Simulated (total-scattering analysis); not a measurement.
# Nearest neighbours in liquid Cr

Liquid Cr at 2770 K, in a periodic box of 432 atoms; classical molecular dynamics, 2NN MEAM potential (Wang, Kwon, Kim and Lee, npj Comput. Mater. 9, 60 (2023)). The density is 5.90 g/cm³. All curves are averages over 5.2 ps.

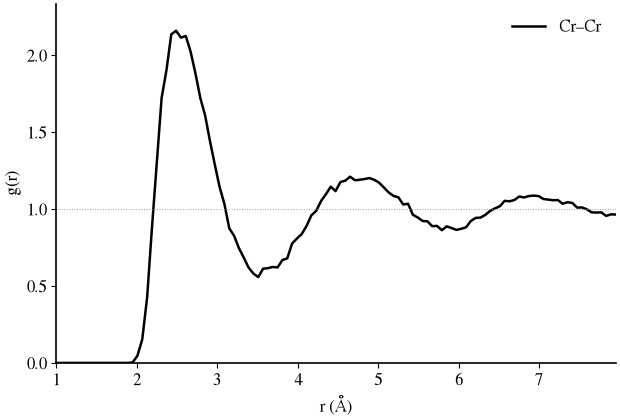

The Cr–Cr curve has its first peak at 2.50 Å and its first minimum at 3.52 Å. Counting up to there gives 12.24 Cr atoms around each Cr. g(r) doesn't fall to zero there (it stays at 0.59), so the count depends somewhat on where the shell is taken to end. At larger r the curves settle towards 1, since the order is only local.

Run time: 2.7 min on 1 thread of Arm Neoverse V1, shared host (LAMMPS, dynamics of 29005 steps in all, Cr, 432 atoms).
